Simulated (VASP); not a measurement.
# Match the bands to the compounds

ZrS₂ and ZrSe₂ in one structure type (P3̄m1), both calculated in VASP with the r²SCAN functional. They differ in one element alone, S and Se, which stand in one column of the periodic table. Each panel has its zero at its own valence-band top.

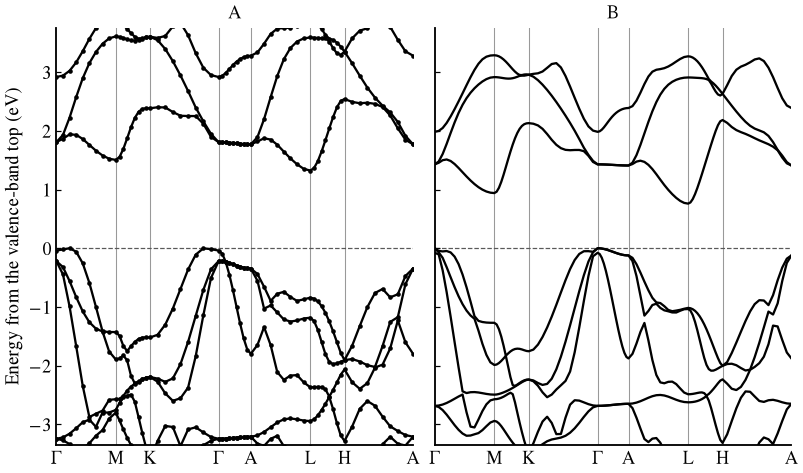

**Which panel shows which compound? The gap falls down the column in these runs.**

A is ZrS₂ and B is ZrSe₂.

| compound | a (Å) | gap on the path (eV) | kind | valence top | conduction bottom |
| --- | --- | --- | --- | --- | --- |
| ZrS₂ | 3.66 | 1.32 | indirect | between Γ and M (about 22 % of the way from Γ) | L |
| ZrSe₂ | 3.81 | 0.76 | indirect | Γ | L |

Both gaps are indirect on this path. Spin–orbit coupling is left out, which matters most for the heaviest of them.

Measured cost of the runs behind these results (VASP, SCF and bands, r2SCAN, 3 atoms, k-mesh 8×8×4), on shared hosts:

| formula | cutoff | hardware | wall time |
| --- | --- | --- | --- |
| ZrS2 | 350 eV | 4 MPI ranks of Intel Xeon 6975P-C (Granite Rapids) | 24 s |
| ZrSe2 | 400 eV | 2 MPI ranks of AMD EPYC 7R43 (Zen 3) | 4.8 min |
